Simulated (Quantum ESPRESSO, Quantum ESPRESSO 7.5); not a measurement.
# Ba(100): thickness series by an ASE script

How thick must a slab of Ba(100) be?

Method: plane-wave DFT, PBE, GBRV ultrasoft pseudopotentials, in Quantum ESPRESSO 7.5.

**Measured values to reproduce.**

For Ba (polycrystalline sample, no single face), “Anisotropic work function of elemental crystals” (2019, arxiv:1902.07811) quotes earlier work: work function, loosely compared (polycrystalline sample, no single face) 2.53 eV.

### Step 1. Starting point

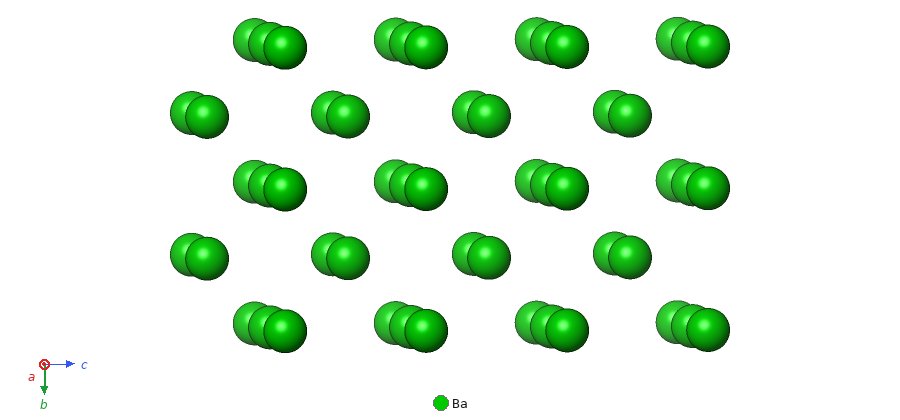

The cell as given, from the side, with the c axis across the page (barium green). 2×2×1 cells are drawn. Some periodic images of atoms are drawn too.

The cell holds 8 atoms: 8 Ba. Its edges and angles: a = 5.020 Å, b = 5.020 Å, c = 32.570 Å, α = 90.0°, β = 90.0°, γ = 90.0°. It derives from Ba. Vacuum lies along c.

Structure file:

```
CELL_PARAMETERS angstrom
5.02000 0.00000 0.00000
0.00000 5.02000 0.00000
0.00000 0.00000 32.57000
ATOMIC_POSITIONS crystal
Ba 0.50000 0.50000 0.23027
Ba 0.00000 0.00000 0.30734
Ba 0.50000 0.50000 0.38440
Ba 0.00000 0.00000 0.46147
Ba 0.50000 0.50000 0.53853
Ba 0.00000 0.00000 0.61560
Ba 0.50000 0.50000 0.69266
Ba 0.00000 0.00000 0.76973
```

### Step 2. The script

ASE writes the inputs, starts pw.x and reads the results. Under ESM bc1 the zero of energy of a symmetric slab is the vacuum, so the work function is minus the Fermi level.

Contents of run.py:

```python
import json
import numpy as np
from ase.build import bcc100
from ase.calculators.espresso import Espresso, EspressoProfile

profile = EspressoProfile(command='mpirun -n 4 pw.x -nk 4', pseudo_dir='../pseudo')
pseudopotentials = {'Ba': 'ba_pbe_v1.uspp.F.UPF'}
system = {'ecutwfc': 40, 'ecutrho': 200, 'occupations': 'smearing', 'smearing': 'mv', 'degauss': 0.02}


def calculator(name, kpts, **extra):
    data = dict(control=dict(tprnfor=True, verbosity='high', disk_io='none'),
                system=system | extra,
                electrons=dict(conv_thr=1e-07, mixing_beta=0.4, mixing_mode='local-TF',
                               electron_maxstep=100))
    return Espresso(profile=profile, directory=name, pseudopotentials=pseudopotentials, kpts=kpts, input_data=data)


def centre(atoms):
    z = atoms.positions[:, 2]
    atoms.positions[:, 2] -= (z.max() + z.min()) / 2  # ESM wants the slab about z = 0
    return atoms


rows = []
for n in [3, 4, 5, 6, 7, 8]:
    slab = centre(bcc100('Ba', size=(1, 1, n), a=5.02, vacuum=7.5, periodic=True))
    slab.set_initial_magnetic_moments([0.0] * n)
    slab.calc = calculator(f'n{n}', (6, 6, 1), assume_isolated='esm', esm_bc='bc1')
    energy = slab.get_potential_energy()
    work = -slab.calc.get_fermi_level()
    force = slab.get_forces()[-1, 2]
    rows.append([n, energy, work, force])
    print(f'{n} layers: E = {energy:.5f} eV, work function {work:.3f} eV, force on the top atom {force:+.3f} eV/A')

n, energy = np.array(rows)[:, :2].T
slope, offset = np.polyfit(n[1:], energy[1:], 1)
area = np.linalg.norm(np.cross(*slab.cell[:2]))
gamma = offset / (2 * area) * 16.0218
print(f'bulk energy from the slope {slope:.5f} eV an atom; unrelaxed surface energy {gamma:.3f} J/m^2')
json.dump(dict(rows=rows, slope=slope, gamma=gamma), open('result.json', 'w'))
```

Command:

```console
> OMP_NUM_THREADS=1 python run.py
```

Log:

```text
3 layers: E = -2867.56022 eV, work function 2.346 eV, force on the top atom +0.007 eV/A
4 layers: E = -3823.73748 eV, work function 2.349 eV, force on the top atom +0.076 eV/A
5 layers: E = -4779.91302 eV, work function 2.364 eV, force on the top atom +0.074 eV/A
6 layers: E = -5736.10325 eV, work function 2.359 eV, force on the top atom +0.075 eV/A
7 layers: E = -6692.28666 eV, work function 2.361 eV, force on the top atom +0.069 eV/A
8 layers: E = -7648.46722 eV, work function 2.358 eV, force on the top atom +0.075 eV/A
bulk energy from the slope -956.18331 eV an atom; unrelaxed surface energy 0.317 J/m^2
```

It took 23 min on 4 MPI ranks of Arm Neoverse V2, shared host; peak memory 2.9 GiB.

The input that ASE wrote for the first run, and its log:

```
&CONTROL
   verbosity        = 'high'
   tprnfor          = .true.
   disk_io          = 'none'
   pseudo_dir       = '../pseudo'
/
&SYSTEM
   ecutwfc          = 40
   ecutrho          = 200
   occupations      = 'smearing'
   degauss          = 0.02
   smearing         = 'mv'
   assume_isolated  = 'esm'
   esm_bc           = 'bc1'
   ntyp             = 1
   nat              = 3
   ibrav            = 0
/
&ELECTRONS
   electron_maxstep = 100
   conv_thr         = 1e-07
   mixing_mode      = 'local-TF'
   mixing_beta      = 0.4
/
&IONS
/
&CELL
/
&FCP
/
&RISM
/
ATOMIC_SPECIES
Ba 137.327 ba_pbe_v1.uspp.F.UPF

K_POINTS automatic
6 6 1  0 0 0

CELL_PARAMETERS angstrom
5.02000000000000 0.00000000000000 0.00000000000000
0.00000000000000 5.02000000000000 0.00000000000000
0.00000000000000 0.00000000000000 20.02000000000000

ATOMIC_POSITIONS angstrom
Ba 0.0000000000 0.0000000000 -2.5100000000  
Ba 2.5100000000 2.5100000000 0.0000000000  
Ba 0.0000000000 0.0000000000 2.5100000000
```

```text
Program PWSCF v.7.5 starts
[citation notice left out]

     Parallel version (MPI & OpenMP), running on       4 processor cores
     Number of MPI processes:                 4
     Threads/MPI process:                     1

     MPI processes distributed on     1 nodes
[... 1 line left out ...]

Warning: card &CELL ignored
Warning: card &FCP ignored
Warning: card &RISM ignored

     Current dimensions of program PWSCF are:
     Max number of different atomic species (ntypx) = 10
     Max number of k-points (npk) =  40000
     Max angular momentum in pseudopotentials (lmaxx) =  4
     Message from routine setup:
     using ibrav=0 with symmetry is DISCOURAGED, use correct ibrav instead

     K-points division:     npool     =       4
     Subspace diagonalization in iterative solution of the eigenvalue problem:
     a serial algorithm will be used

     G-vector sticks info
     --------------------
     sticks:   dense  smooth     PW     G-vecs:    dense   smooth      PW
     Sum        1433    1137    333               162699   116209   18037

     Using Slab Decomposition

     bravais-lattice index     =            0
     lattice parameter (alat)  =       9.4864  a.u.
     unit-cell volume          =    3404.6158 (a.u.)^3
     number of atoms/cell      =            3
     number of atomic types    =            1
     number of electrons       =        30.00
     number of Kohn-Sham states=           19
     kinetic-energy cutoff     =      40.0000  Ry
     charge density cutoff     =     200.0000  Ry
     scf convergence threshold =      1.0E-07
     mixing beta               =       0.4000
     number of iterations used =            8  local-TF  mixing
     Exchange-correlation= SLA  PW   PBE  PBE
                           (   1   4   3   4   0   0   0)

     Effective Screening Medium Method
     =================================
     Boundary Conditions: Vacuum-Slab-Vacuum
     total charge in unit cell        =   0.0000
     grid points for fit at edges     =        4

[... 10 lines left out ...]
     PseudoPot. # 1 for Ba read from file:
     ../pseudo/ba_pbe_v1.uspp.F.UPF
     Pseudo is Ultrasoft + core correction, Zval = 10.0
     Generated by new atomic code, or converted to UPF format
     Using radial grid of  907 points,  7 beta functions with:
                l(1) =   0
                l(2) =   0
                l(3) =   1
                l(4) =   1
                l(5) =   2
                l(6) =   2
                l(7) =   3
     Q(r) pseudized with  6 coefficients,  rinner =    1.700   1.700   1.700
                                                       1.700   1.700   1.700
                                                       1.700

     atomic species   valence    mass     pseudopotential
     Ba               10.00   137.32700     Ba( 1.00)

     16 Sym. Ops., with inversion, found

[... 674 lines left out ...]
   -16.9460 -16.3488 -16.2171 -16.2171  -4.7001  -3.6820  -2.8060  -2.6484
    -1.8461  -1.7577  -1.4917

     occupation numbers
     1.0000   1.0000   1.0000   1.0000   1.0000   1.0000   1.0000   1.0000
     1.0000   1.0000   1.0000   1.0000   1.0000   1.0000   1.0695   1.0550
     0.0008   0.0001   0.0000

[... 72 lines left out ...]

     the Fermi energy is    -2.3460 ev

!    total energy              =    -210.76180714 Ry
     estimated scf accuracy    <       0.00000006 Ry
     smearing contrib. (-TS)   =      -0.00007385 Ry
     internal energy E=F+TS    =    -210.76173328 Ry

     The total energy is F=E-TS. E is the sum of the following terms:
     one-electron contribution =     537.90710379 Ry
     hartree contribution      =    -272.04293952 Ry
     xc contribution           =     -82.66091264 Ry
     ewald contribution        =    -393.96498492 Ry

     convergence has been achieved in  32 iterations

     negative rho (up, down):  2.688E-01 0.000E+00

     Forces acting on atoms (cartesian axes, Ry/au):

     atom    1 type  1   force =     0.00000000    0.00000000   -0.00027109
     atom    2 type  1   force =     0.00000000    0.00000000    0.00000000
     atom    3 type  1   force =     0.00000000    0.00000000    0.00027109
     The non-local contrib.  to forces
     atom    1 type  1   force =     0.00000000    0.00000000   -0.07128083
     atom    2 type  1   force =     0.00000000    0.00000000    0.00000000
     atom    3 type  1   force =     0.00000000    0.00000000    0.07128083
     The ionic contribution  to forces
     atom    1 type  1   force =    -0.00000000   -0.00000000  -26.29554848
     atom    2 type  1   force =     0.00000000    0.00000000    0.00000000
     atom    3 type  1   force =    -0.00000000   -0.00000000   26.29554848
     The local contribution  to forces
     atom    1 type  1   force =    -0.00000000   -0.00000000   26.36575438
     atom    2 type  1   force =     0.00000000    0.00000000   -0.00000680
     atom    3 type  1   force =     0.00000000    0.00000000  -26.36576798
     The core correction contribution to forces
     atom    1 type  1   force =    -0.00000000    0.00000000    0.00030745
     atom    2 type  1   force =     0.00000000    0.00000000    0.00000000
     atom    3 type  1   force =     0.00000000    0.00000000   -0.00030745
     The Hubbard contrib.    to forces
     atom    1 type  1   force =     0.00000000    0.00000000    0.00000000
     atom    2 type  1   force =     0.00000000    0.00000000    0.00000000
     atom    3 type  1   force =     0.00000000    0.00000000    0.00000000
     The SCF correction term to forces
     atom    1 type  1   force =     0.00000000    0.00000000    0.00048959
     atom    2 type  1   force =    -0.00000000   -0.00000000   -0.00000000
     atom    3 type  1   force =     0.00000000   -0.00000000   -0.00048959

     Total force =     0.000383     Total SCF correction =     0.000692
     SCF correction compared to forces is large: reduce conv_thr to get better values
     Message from routine punch:
     Nothing written, as per user request (disk_io='none')

[... 1 line left out ...]

[... 1 line left out ...]

[... 1 line left out ...]

[... 3 lines left out ...]

[... 1 line left out ...]

[... 2 lines left out ...]

[... 1 line left out ...]

[... 1 line left out ...]

=------------------------------------------------------------------------------=
   JOB DONE.
=------------------------------------------------------------------------------=
```

Numbers from this step:

* surface energy: 0.3174 J/m²
* work function of the thickest slab: 2.358 eV

The work function by layers:

```tsv
layers	work function (eV)
3.00	2.35
4.00	2.35
5.00	2.36
6.00	2.36
7.00	2.36
8.00	2.36
```

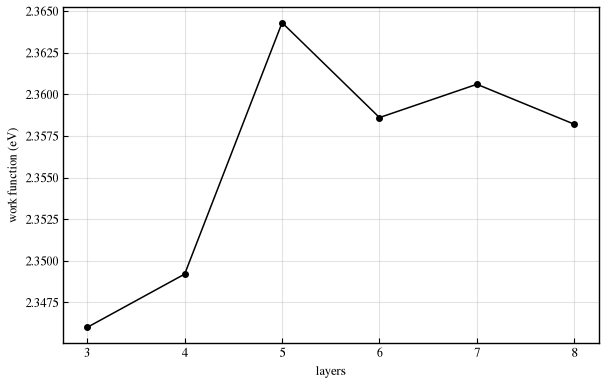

Work function, plotted against layers.

Force on the top atom along the normal against layers:

```tsv
layers	force on the top atom along the normal (eV/Å)
3.00	0.00697
4.00	0.0764
5.00	0.0743
6.00	0.0755
7.00	0.0694
8.00	0.0750
```

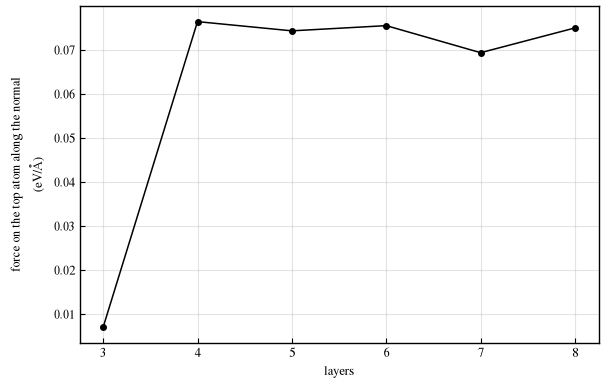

Force on the top atom along the normal against layers.

Energy less the bulk line's slope against layers:

```tsv
layers	energy less the bulk line's slope (meV)
3.00	990
4.00	996
5.00	1004
6.00	997
7.00	997
8.00	999
```

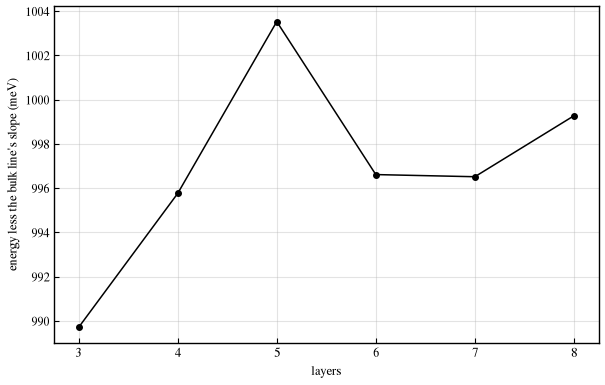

Energy less the bulk line's slope, plotted against layers.

### Step 3. The script: PBEsol, GBRV ultrasoft

Level of this step: plane-wave DFT, PBEsol, GBRV ultrasoft pseudopotentials (Quantum ESPRESSO 7.5).

run.py is the input of step 2 with these lines changed:

```diff
@@ -6,3 +6,3 @@
 profile = EspressoProfile(command='mpirun -n 4 pw.x -nk 4', pseudo_dir='../pseudo')
-pseudopotentials = {'Ba': 'ba_pbe_v1.uspp.F.UPF'}
+pseudopotentials = {'Ba': 'ba_pbesol_v1.uspp.F.UPF'}
 system = {'ecutwfc': 40, 'ecutrho': 200, 'occupations': 'smearing', 'smearing': 'mv', 'degauss': 0.02}
```

Command:

```console
> OMP_NUM_THREADS=1 python run.py
```

Log:

```text
3 layers: E = -2863.01562 eV, work function 2.384 eV, force on the top atom -0.093 eV/A
4 layers: E = -3817.72862 eV, work function 2.384 eV, force on the top atom -0.017 eV/A
5 layers: E = -4772.44105 eV, work function 2.404 eV, force on the top atom -0.016 eV/A
6 layers: E = -5727.16805 eV, work function 2.395 eV, force on the top atom -0.028 eV/A
7 layers: E = -6681.88789 eV, work function 2.397 eV, force on the top atom -0.027 eV/A
8 layers: E = -7636.60494 eV, work function 2.397 eV, force on the top atom -0.033 eV/A
bulk energy from the slope -954.71995 eV an atom; unrelaxed surface energy 0.367 J/m^2
```

The job ended after 24 min (4 MPI ranks; peak memory 2.9 GiB).

Read from the output:

- surface energy: 0.3667 J/m²
- work function of the thickest slab: 2.397 eV

Work function against layers:

```tsv
layers	work function (eV)
3.00	2.38
4.00	2.38
5.00	2.40
6.00	2.39
7.00	2.40
8.00	2.40
```

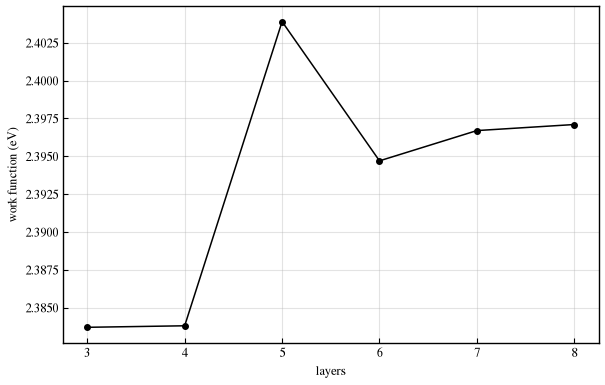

Work function against layers.

Table of force on the top atom along the normal by layers:

```tsv
layers	force on the top atom along the normal (eV/Å)
3.00	-0.0934
4.00	-0.0171
5.00	-0.0155
6.00	-0.0278
7.00	-0.0273
8.00	-0.0334
```

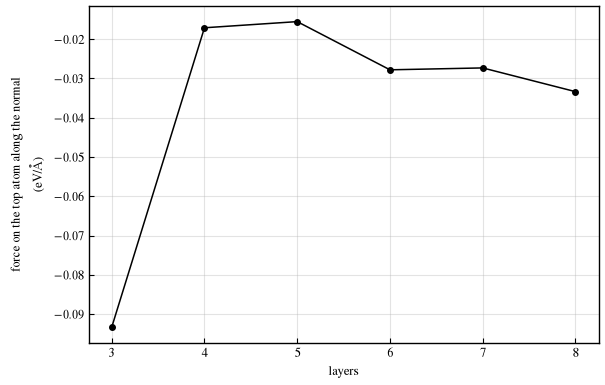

Force on the top atom along the normal, plotted against layers.

Energy less the bulk line's slope against layers:

```tsv
layers	energy less the bulk line's slope (meV)
3.00	1144
4.00	1151
5.00	1159
6.00	1152
7.00	1152
8.00	1155
```

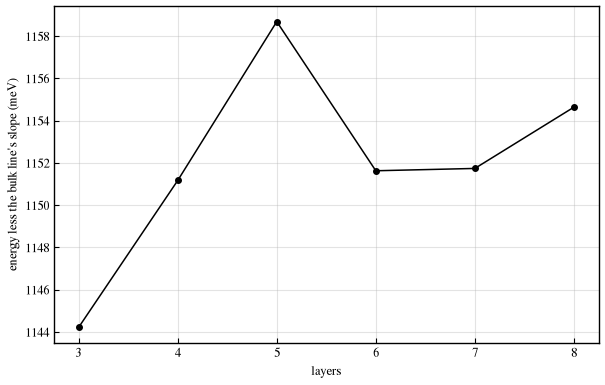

Energy less the bulk line's slope against layers.

### Step 4. The arithmetic

γ = (E_N − N e_bulk)/(2A). The excess of the thickest slab is 0.999 eV and A = 25.200 Å²: 0.999/(2 × 25.200) × 16.02 = 0.32 J/m² (1 eV/Å² = 16.02 J/m²); the fit's intercept gives 0.32.

### Step 5. Results

| Quantity | Value |
| --- | --- |
| work function of the thickest slab, PBE, GBRV ultrasoft | 2.36 eV |
| unrelaxed surface energy, PBE, GBRV ultrasoft | 0.32 J/m² |
| work function of the thickest slab, PBEsol, GBRV ultrasoft | 2.40 eV |
| unrelaxed surface energy, PBEsol, GBRV ultrasoft | 0.37 J/m² |

In words: The thickest slab gives a work function of 2.36 eV and the series an unrelaxed surface energy of 0.32 J/m² (PBE, GBRV ultrasoft). The work function swings by 0.02 eV over 3 to 8 layers and by 0.00 eV over the last step; confined states crossing the Fermi level and the finite mesh both contribute. From 3 layers on it stays within 0.1 eV. The force on the top atom of the thickest slab points outwards (0.07 eV/Å). The slabs are cut from the bulk at the tabulated lattice constant and not relaxed; the surface energy comes from a straight line through the energies of all but the thinnest slab.

Calculation against experiment:

| quantity | measured | PBE, GBRV | PBEsol, GBRV |
| --- | --- | --- | --- |
| work function, loosely compared (polycrystalline sample, no single face) (eV) | 2.53 | 2.36 (-0.17 eV) | 2.40 (-0.13 eV) |

Measured values from arxiv:1902.07811 (2019).

How well it matches: A polycrystal averages over faces, so this is a loose comparison.

[Logs are printed without paths, hosts, clocks, repeated set-up lines and the standing remarks that a program may print on its own settings, such as how far it seeks lower states.]

[Hosts, paths, dates, database ids (printed as entryN), source tags and the programs' standing remarks are cut or masked in the printed files.]

[Maps of the electrostatic potential energy from the unnamed code leave out the sawtooth potential of an applied field or a dipole correction, so their vacuum need not be flat; planar profiles and work functions include it.]
